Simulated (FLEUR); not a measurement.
# E(M) of MnO2, part 2 of 2

Wanted: E(M) for MnO2, with its minima.

FLEUR MaX-R8.1; PBE; all-electron FLAPW, Dirac cores, scalar-relativistic bands.

So far. Step 2 (Unconstrained state): After 22 cycles the largest moment stands at 2.83 μB. Step 3 (No spin polarisation): Its energy lies +1180.3 meV a cell from the free run's.

### Step 4. Moment fixed at 2.7 μB

Two Fermi energies hold the total moment; the run starts from the free run's density.

File inp.xml:

```
<?xml version="1.0" encoding="UTF-8" standalone="no"?>
<fleurInput fleurInputVersion="0.39">
   <comment>
      MnO2
   </comment>
   <calculationSetup>
      <cutoffs Kmax="4.4" Gmax="13.2" GmaxXC="13.2" numbands="0"/>
      <scfLoop itmax="130" minDistance="0.00002" maxIterBroyd="15" imix="Anderson" alpha="0.05" precondParam="0.0" spinf="2.0" sdNocoIR="T"/>
      <coreElectrons ctail="T" frcor="F" kcrel="0" coretail_lmax="0"/>
      <xcFunctional name="pbe" relativisticCorrections="F"/>
      <magnetism jspins="2" fixed_moment="2.7"/>
      <soc l_soc="F" theta="0.0" phi="0.0" spav="F"/>
      <expertModes spex="0" secvar="F"/>
      <geometryOptimization l_f="F" forcealpha="1.0" forcemix="BFGS" epsdisp="0.00001" epsforce="0.00001"/>
      <ldaU l_linMix="F" mixParam="0.05" spinf="1.0"/>
   </calculationSetup>
   <cell>
      <bzIntegration valenceElectrons="27.0" mode="hist" fermiSmearingEnergy="0.00110248">
         <kPointListSelection listName="default-1"/>
         <xi:include xmlns:xi="http://www.w3.org/2001/XInclude" href="kpts.xml"> </xi:include>
      </bzIntegration>
      <xi:include xmlns:xi="http://www.w3.org/2001/XInclude" href="sym.xml"> </xi:include>
      <bulkLattice scale="1.0">
         <bravaisMatrix>
            <row-1>    5.3981504145398009    -0.0000000000188973     0.0000000000000000</row-1>
            <row-2>   -2.6990752072510031     4.6749353924648362     0.0000000000000000</row-2>
            <row-3>    0.0000000000000000     0.0000000000000000     8.6953367681600700</row-3>
         </bravaisMatrix>
      </bulkLattice>
   </cell>
   <atomSpecies>
      <species name="Manganese 4.500" element="Mn" atomicNumber="25">
         <mtSphere radius="2.24" gridPoints="741" logIncrement="0.016"/>
         <atomicCutoffs lmax="8" lnonsphr="6"/>
         <electronConfig flipSpins="F">
            <coreConfig>(1s1/2) (2s1/2) (2p1/2) (2p3/2)</coreConfig>
            <valenceConfig>(3s1/2) (3p1/2) (3p3/2) (4s1/2) (3d3/2) (3d5/2)</valenceConfig>
            <stateOccupation state="(3d3/2)" spinUp="1.75" spinDown="0.25"/>
            <stateOccupation state="(3d5/2)" spinUp="3.0" spinDown="0.0"/>
         </electronConfig>
         <energyParameters s="4" p="4" d="3" f="4"/>
         <lo type="SCLO" l="0" n="3" eDeriv="0"/>
         <lo type="SCLO" l="1" n="3" eDeriv="0"/>
      </species>
      <species name="Oxygen (O)" element="O" atomicNumber="8">
         <mtSphere radius="1.27" gridPoints="421" logIncrement="0.025"/>
         <atomicCutoffs lmax="6" lnonsphr="4"/>
         <electronConfig flipSpins="F">
            <coreConfig>(1s1/2)</coreConfig>
            <valenceConfig>(2s1/2) (2p1/2) (2p3/2)</valenceConfig>
            <stateOccupation state="(2p1/2)" spinUp="0.666667" spinDown="0.666667"/>
            <stateOccupation state="(2p3/2)" spinUp="1.333333" spinDown="1.333333"/>
         </electronConfig>
         <energyParameters s="2" p="2" d="3" f="4"/>
      </species>
   </atomSpecies>
   <atomGroups>
      <atomGroup species="Manganese 4.500">
         <relPos label="                   1">.0000000000 .0000000000 1.000/2.000</relPos>
         <force calculate="T" relaxXYZ="TTT"/>
      </atomGroup>
      <atomGroup species="Oxygen (O)">
         <relPos label="                   2">-1.000/3.000 1.000/3.000 .2937074300</relPos>
         <relPos label="                   3">1.000/3.000 -1.000/3.000 -.2937074300</relPos>
         <force calculate="T" relaxXYZ="TTT"/>
      </atomGroup>
   </atomGroups>
   <output dos="F" band="F" slice="F">
      <bandDOS minEnergy="-.5*Htr" maxEnergy="0.5*Htr" sigma="0.015" storeEVData="T"/>
      <plotting iplot="0" polar="F">
         <plot TwoD="T" vec1="  1.0  0.0  0.0" vec2="  0.0  1.0  0.0" vec3="  0.0  0.0  1.0" zero="  0.0  0.0  0.0" file="plot"/>
      </plotting>
      <moessbauerParams electricFieldGradient="F" isomerShift="F" coreHyperfine="F" valenceHyperfine="F"/>
   </output>
</fleurInput>
```

Command:

```console
$ OMP_NUM_THREADS=1 mpirun -n 2 fleur_MPI > fleur.log
```

Output:

```text
[banner, memory and clock lines left out]
Welcome to FLEUR        (www.flapw.de)
      MaX-Release 8.1          (www.max-centre.eu)

 ========== k-point set info ==========
 Selected k-point list: default-1
 k-point list type: mesh
 0 x 0 x 0
 Number of k points: 66

 [... set-up left out ...]
 Iteration:     1   Distance:       4.85851753 me/bohr^3
 Iteration:     2   Distance:       4.65707867 me/bohr^3
 Iteration:     3   Distance:       3.20960905 me/bohr^3
 Iteration:     4   Distance:       0.43209893 me/bohr^3
 Iteration:     5   Distance:       0.42065126 me/bohr^3
 Iteration:     6   Distance:       0.22030702 me/bohr^3
 Iteration:     7   Distance:       0.22249468 me/bohr^3
 Iteration:     8   Distance:       0.09128255 me/bohr^3
[... lines left out ...]
 Iteration:    18   Distance:       0.00040117 me/bohr^3
 Iteration:    19   Distance:       0.00011428 me/bohr^3
 Iteration:    20   Distance:       0.00026755 me/bohr^3
 Iteration:    21   Distance:       0.00009356 me/bohr^3
 Iteration:    22   Distance:       0.00002247 me/bohr^3
 Iteration:    23   Distance:       0.00001173 me/bohr^3

 ********************************************************************
 Run finished successfully
 Stop message:
   all done
 ********************************************************************

--- out.xml (last complete iteration) ---
<iteration numberForCurrentRun="   23" overallNumber="   45">
         [... left out ...]
         <bandgap value="0.0084325291" units="eV"/>
         <sumValenceSingleParticleEnergies value="-8.2830033952" units="Htr"/>
         <bandgap value="0.0000331863" units="eV"/>
         <sumValenceSingleParticleEnergies value="-16.3836511584" units="Htr"/>
         <FermiEnergy value="0.2151632732" units="Htr"/>
         <FixedTotalMoment fermiEnergyUp="0.1722882009" fermiEnergyDown="0.2151632732" units="Htr"/>
         [... left out ...]
         <magneticMomentsInMTSpheres units="muBohr">
            <globalMagMoment atomType="1" vec="0.00000   0.00000   2.58690"/>
            <globalMagMoment atomType="2" vec="0.00000   0.00000   0.02191"/>
         </magneticMomentsInMTSpheres>
         [... left out ...]
         <totalEnergy value="    -1309.1431231793" units="Htr">
            <sumOfEigenvalues value="     -752.4043292356">
               <coreElectrons value="-736.0206780772"/>
               <valenceElectrons value="-16.3836511584"/>
            </sumOfEigenvalues>
         [... left out ...]
            <freeEnergy value="-1309.1433780779"/>
            <extrapolationTo0K value="-1309.1432506286"/>
         </totalEnergy>
         <densityConvergence units="me/bohr^3">
            <chargeDensity spin="1" distance="0.0000055096"/>
            <chargeDensity spin="2" distance="0.0000102369"/>
            <overallChargeDensity distance="0.0000117344"/>
            <spinDensity distance="0.0000115153"/>
         </densityConvergence>
      </iteration>
```

Run time: 43 s. Hardware: 2 MPI ranks of Arm Neoverse V2, shared host; peak memory 0.13 GiB; 86 s of CPU time.

This step gave:

```
net moment : 2.7 μB
```

Its energy lies +158.4 meV a cell from the free run's.

### Step 5. Moment fixed at 3.375 μB

inp.xml: that of step 4 with these lines changed.

```diff
@@ -10,3 +10,3 @@
       <xcFunctional name="pbe" relativisticCorrections="F"/>
-      <magnetism jspins="2" fixed_moment="2.7"/>
+      <magnetism jspins="2" fixed_moment="3.375"/>
       <soc l_soc="F" theta="0.0" phi="0.0" spav="F"/>
```

Output:

```text
[banner, memory and clock lines left out]
Welcome to FLEUR        (www.flapw.de)
      MaX-Release 8.1          (www.max-centre.eu)

 ========== k-point set info ==========
 Selected k-point list: default-1
 k-point list type: mesh
 0 x 0 x 0
 Number of k points: 66

 [... set-up left out ...]
 Iteration:     1   Distance:       4.71005812 me/bohr^3
 Iteration:     2   Distance:       4.41400873 me/bohr^3
 Iteration:     3   Distance:       3.38962493 me/bohr^3
 Iteration:     4   Distance:       0.84812240 me/bohr^3
 Iteration:     5   Distance:       0.29086137 me/bohr^3
[...]
<sumOfEigenvalues value="     -752.1841356962">
               <coreElectrons value="-735.8899023632"/>
               <valenceElectrons value="-16.2942333331"/>
            </sumOfEigenvalues>
         [... left out ...]
            <freeEnergy value="-1309.1298187779"/>
            <extrapolationTo0K value="-1309.1297123554"/>
         </totalEnergy>
         <densityConvergence units="me/bohr^3">
            <chargeDensity spin="1" distance="0.0000060360"/>
            <chargeDensity spin="2" distance="0.0000078147"/>
            <overallChargeDensity distance="0.0000075750"/>
            <spinDensity distance="0.0000117313"/>
         </densityConvergence>
      </iteration>
```

Wall time 32 s (2 MPI ranks); peak memory 0.13 GiB; 64 s of CPU time.

This step gave:

```yaml
net_moment: 3.375 μB
```

Its energy lies +527.4 meV a cell from the free run's.

### Step 6. Moment fixed at 2.025 μB

inp.xml: that of step 5 with these lines changed.

```diff
@@ -10,3 +10,3 @@
       <xcFunctional name="pbe" relativisticCorrections="F"/>
-      <magnetism jspins="2" fixed_moment="3.375"/>
+      <magnetism jspins="2" fixed_moment="2.025"/>
       <soc l_soc="F" theta="0.0" phi="0.0" spav="F"/>
```

Output:

```text
[banner, memory and clock lines left out]
Welcome to FLEUR        (www.flapw.de)
      MaX-Release 8.1          (www.max-centre.eu)

 ========== k-point set info ==========
 Selected k-point list: default-1
 k-point list type: mesh
 0 x 0 x 0
 Number of k points: 66

 [... set-up left out ...]
 Iteration:     1   Distance:      15.49844497 me/bohr^3
 Iteration:     2   Distance:      14.97889911 me/bohr^3
 Iteration:     3   Distance:      12.06549153 me/bohr^3
 Iteration:     4   Distance:       2.64193216 me/bohr^3
 Iteration:     5   Distance:       2.40702936 me/bohr^3
[...]
<sumOfEigenvalues value="     -752.3780190252">
               <coreElectrons value="-736.0285787293"/>
               <valenceElectrons value="-16.3494402960"/>
            </sumOfEigenvalues>
         [... left out ...]
            <freeEnergy value="-1309.1306186066"/>
            <extrapolationTo0K value="-1309.1305234079"/>
         </totalEnergy>
         <densityConvergence units="me/bohr^3">
            <chargeDensity spin="1" distance="0.0000081686"/>
            <chargeDensity spin="2" distance="0.0000107461"/>
            <overallChargeDensity distance="0.0000155924"/>
            <spinDensity distance="0.0000110130"/>
         </densityConvergence>
      </iteration>
```

Run time: 60 s. Hardware: 2 MPI ranks; peak memory 0.13 GiB; 2 min of CPU time.

This step gave:

| Item | Value |
| --- | --- |
| net moment | 2.025 μB |

Its energy lies +505.6 meV a cell from the free run's.

### Step 7. A faulty input

A slip in the input shows what the program catches and what it lets pass.

File inp.xml:

```
<?xml version="1.0" encoding="UTF-8" standalone="no"?>
<fleurInput fleurInputVersion="0.39">
   <comment>
      MnO2
   </comment>
   <calculationSetup>
      <cutoffs Kmax="4.4" Gmax="13.2" GmaxXC="13.2" numbands="0"/>
      <scfLoop itmax="60" minDistance="0.00002" maxIterBroyd="15" imix="straight" alpha="0.003" precondParam="0.0" spinf="2.0" sdNocoIR="T"/>
      <coreElectrons ctail="T" frcor="F" kcrel="0" coretail_lmax="0"/>
      <xcFunctional name="pbe" relativisticCorrections="F"/>
      <magnetism jspins="2"/>
      <soc l_soc="F" theta="0.0" phi="0.0" spav="F"/>
      <expertModes spex="0" secvar="F"/>
      <geometryOptimization l_f="F" forcealpha="1.0" forcemix="BFGS" epsdisp="0.00001" epsforce="0.00001"/>
      <ldaU l_linMix="F" mixParam="0.05" spinf="1.0"/>
   </calculationSetup>
   <cell>
      <bzIntegration valenceElectrons="27.0" mode="hist" fermiSmearingEnergy="0.00110248">
         <kPointListSelection listName="default-1"/>
         <xi:include xmlns:xi="http://www.w3.org/2001/XInclude" href="kpts.xml"> </xi:include>
      </bzIntegration>
      <xi:include xmlns:xi="http://www.w3.org/2001/XInclude" href="sym.xml"> </xi:include>
      <bulkLattice scale="1.0">
         <bravaisMatrix>
            <row-1>    5.3981504145398009    -0.0000000000188973     0.0000000000000000</row-1>
            <row-2>   -2.6990752072510031     4.6749353924648362     0.0000000000000000</row-2>
            <row-3>    0.0000000000000000     0.0000000000000000     8.6953367681600700</row-3>
         </bravaisMatrix>
      </bulkLattice>
   </cell>
   <atomSpecies>
      <species name="Manganese 4.500" element="Mn" atomicNumber="25">
         <mtSphere radius="2.24" gridPoints="741" logIncrement="0.016"/>
         <atomicCutoffs lmax="8" lnonsphr="6"/>
         <electronConfig flipSpins="F">
            <coreConfig>(1s1/2) (2s1/2) (2p1/2) (2p3/2)</coreConfig>
            <valenceConfig>(3s1/2) (3p1/2) (3p3/2) (4s1/2) (3d3/2) (3d5/2)</valenceConfig>
            <stateOccupation state="(3d3/2)" spinUp="1.75" spinDown="0.25"/>
            <stateOccupation state="(3d5/2)" spinUp="3.0" spinDown="0.0"/>
         </electronConfig>
         <energyParameters s="4" p="4" d="3" f="4"/>
         <lo type="SCLO" l="0" n="3" eDeriv="0"/>
         <lo type="SCLO" l="1" n="3" eDeriv="0"/>
      </species>
      <species name="Oxygen (O)" element="O" atomicNumber="8">
         <mtSphere radius="1.27" gridPoints="421" logIncrement="0.025"/>
         <atomicCutoffs lmax="6" lnonsphr="4"/>
         <electronConfig flipSpins="F">
            <coreConfig>(1s1/2)</coreConfig>
            <valenceConfig>(2s1/2) (2p1/2) (2p3/2)</valenceConfig>
            <stateOccupation state="(2p1/2)" spinUp="0.666667" spinDown="0.666667"/>
            <stateOccupation state="(2p3/2)" spinUp="1.333333" spinDown="1.333333"/>
         </electronConfig>
         <energyParameters s="2" p="2" d="3" f="4"/>
      </species>
   </atomSpecies>
   <atomGroups>
      <atomGroup species="Manganese 4.500">
         <relPos label="                   1">.0000000000 .0000000000 1.000/2.000</relPos>
         <force calculate="T" relaxXYZ="TTT"/>
      </atomGroup>
      <atomGroup species="Oxygen (O)">
         <relPos label="                   2">-1.000/3.000 1.000/3.000 .2937074300</relPos>
         <relPos label="                   3">1.000/3.000 -1.000/3.000 -.2937074300</relPos>
         <force calculate="T" relaxXYZ="TTT"/>
      </atomGroup>
   </atomGroups>
   <output dos="F" band="F" slice="F">
      <bandDOS minEnergy="-.5*Htr" maxEnergy="0.5*Htr" sigma="0.015" storeEVData="T"/>
      <plotting iplot="0" polar="F">
         <plot TwoD="T" vec1="  1.0  0.0  0.0" vec2="  0.0  1.0  0.0" vec3="  0.0  0.0  1.0" zero="  0.0  0.0  0.0" file="plot"/>
      </plotting>
      <moessbauerParams electricFieldGradient="F" isomerShift="F" coreHyperfine="F" valenceHyperfine="F"/>
   </output>
</fleurInput>
```

File crystal.txt:

```
MnO2
&input film=F cartesian=F /
2.85657818044  -0.00000000001  0.00000000000
-1.42828909021  2.47386927217  0.00000000000
0.00000000000  0.00000000000  4.60137405890
1.8897261246
1.0 1.0 1.0

3
25 0.00000000000  0.00000000000  0.50000000000 : 4.500
8 0.66666666667  0.33333333333  0.29370743000
8 0.33333333333  0.66666666667  0.70629257000

&kpt div1=8 div2=8 div3=8 gamma=T /
```

Command:

```console
$ OMP_NUM_THREADS=1 inpgen -f crystal.txt > inpgen.log  # inp.xml is then edited as shown
$ OMP_NUM_THREADS=1 mpirun -n 2 fleur_MPI > fleur.log
```

Output:

```text
[banner, memory and clock lines left out]
Welcome to FLEUR        (www.flapw.de)
      MaX-Release 8.1          (www.max-centre.eu)

 ========== k-point set info ==========
 Selected k-point list: default-1
 k-point list type: mesh
 0 x 0 x 0
 Number of k points: 66

 [... set-up left out ...]
 Iteration:     1   Distance:      38.49620306 me/bohr^3
 Iteration:     2   Distance:      37.81625656 me/bohr^3
 Iteration:     3   Distance:      37.14542913 me/bohr^3
 Iteration:     4   Distance:      36.48383119 me/bohr^3
 Iteration:     5   Distance:      35.83157049 me/bohr^3
 Iteration:     6   Distance:      35.18875160 me/bohr^3
 Iteration:     7   Distance:      34.55547506 me/bohr^3
 Iteration:     8   Distance:      33.93183713 me/bohr^3
[... lines left out ...]
[... 40 iterations left out ...]
[... lines left out ...]
 Iteration:    55   Distance:      23.42658101 me/bohr^3
 Iteration:    56   Distance:      23.34955930 me/bohr^3
 Iteration:    57   Distance:      23.27409974 me/bohr^3
 Iteration:    58   Distance:      23.20016173 me/bohr^3
 Iteration:    59   Distance:      23.12770530 me/bohr^3
 Iteration:    60   Distance:      23.05669091 me/bohr^3

 ********************************************************************
 Run finished successfully
 Stop message:
   all done
 ********************************************************************

--- out.xml (last complete iteration) ---
<iteration numberForCurrentRun="   60" overallNumber="   60">
         [... left out ...]
         <bandgap value="1.1570403111" units="eV"/>
         <sumValenceSingleParticleEnergies value="-17.0958550714" units="Htr"/>
         <FermiEnergy value="0.1537438741" units="Htr"/>
         [... left out ...]
         <magneticMomentsInMTSpheres units="muBohr">
            <globalMagMoment atomType="1" vec="0.00000   0.00000   3.11187"/>
            <globalMagMoment atomType="2" vec="0.00000   0.00000  -0.07044"/>
         </magneticMomentsInMTSpheres>
         [... left out ...]
         <totalEnergy value="    -1309.1336929615" units="Htr">
            <sumOfEigenvalues value="     -753.3407289031">
               <coreElectrons value="-736.2448738317"/>
               <valenceElectrons value="-17.0958550714"/>
            </sumOfEigenvalues>
         [... left out ...]
            <freeEnergy value="-1309.1336929615"/>
            <extrapolationTo0K value="-1309.1336929615"/>
         </totalEnergy>
         <densityConvergence units="me/bohr^3">
            <chargeDensity spin="1" distance="16.6082237874"/>
            <chargeDensity spin="2" distance="9.8485575057"/>
            <overallChargeDensity distance="14.6302210792"/>
            <spinDensity distance="23.0566909118"/>
         </densityConvergence>
      </iteration>
```

Run time: 1.8 min. Hardware: 2 MPI ranks; peak memory 0.13 GiB.

The run stopped without converging, so none of its numbers is a property of the system.

The fault in the input: linear mixing far too weak.

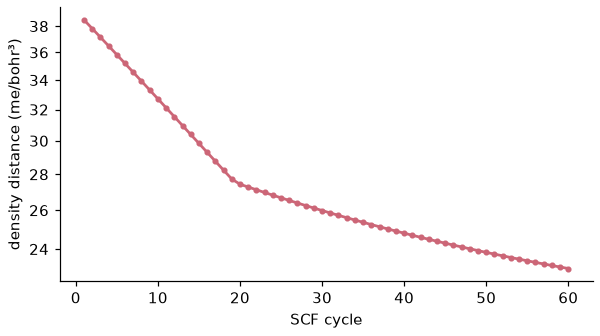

Distance of input and output densities by cycle.

After 60 cycles the density distance stands at 23 me/bohr³, falling at every cycle, but slowly.

Each cycle moves so little that the limit comes first; a mixer with history is the cure.

### Step 8. E(M)

The other moments were run in the same way.

Table of energy over the lowest by total spin moment:

```tsv
total spin moment (μB a cell)	energy over the lowest (meV a cell)
0.00	1180
0.68	1020
1.35	812
2.02	506
2.70	158
3.00	0
3.38	527
4.05	1664
```

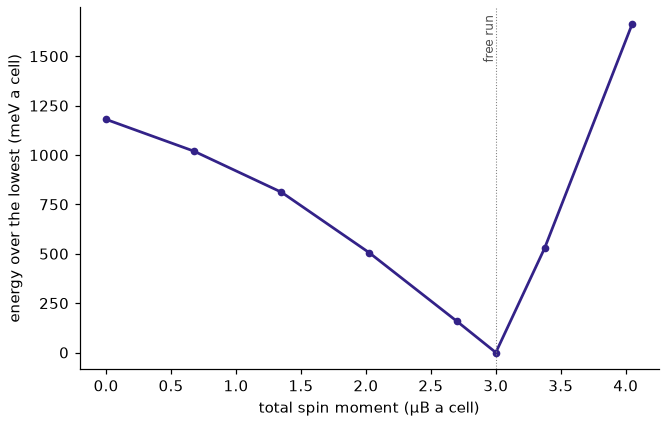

Energy over the lowest, plotted against total spin moment.

Moment, largest sphere moment against total spin moment:

```tsv
total spin moment (μB a cell)	moment, largest sphere moment (μB)
0.00	0
0.68	0.597
1.35	1.28
2.02	1.95
2.70	2.59
3.00	2.83
3.38	2.96
4.05	3.20
```

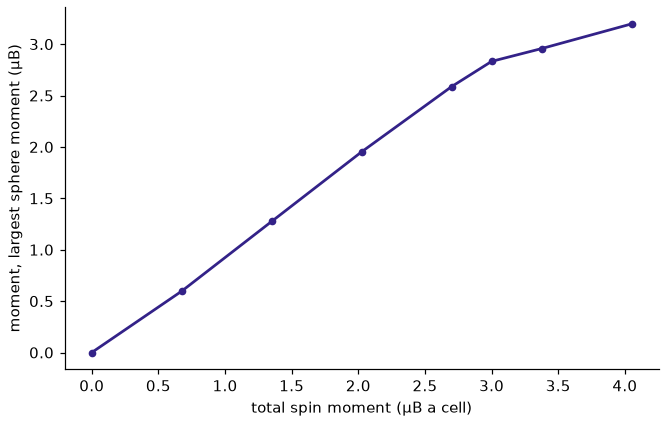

Moment, largest sphere moment against total spin moment.

### Step 9. Summary of results

- moment of the free run: 3 μB a cell
- moment of the lowest point: 3 μB a cell
- energy of the spinless run: 1180 meV a cell over the lowest

In words: The lowest point lies 1180 meV a cell under the spinless run, in free energy at a smearing of 0.03 eV. The point at zero is the spinless run. Opposed orders, which also have no total moment, were not run. The minimum lies at a whole number of μB, where the curve can have a kink, as in crystals whose spin channels fill whole shells.

[Logs and program files are shortened in this print: banners, set-up blocks, solver, clock and traceback lines can be left out without a mark of their own.]

[Logs are printed without paths, hosts, clocks, repeated set-up lines and the standing remarks that a program may print on its own settings, such as how far it seeks lower states.]

[Hosts, paths, dates, database ids (printed as entryN), source tags and the programs' standing remarks are cut or masked in the printed files.]

[Where a cell is said to come from a database of computed structures, the database is the Materials Project.]
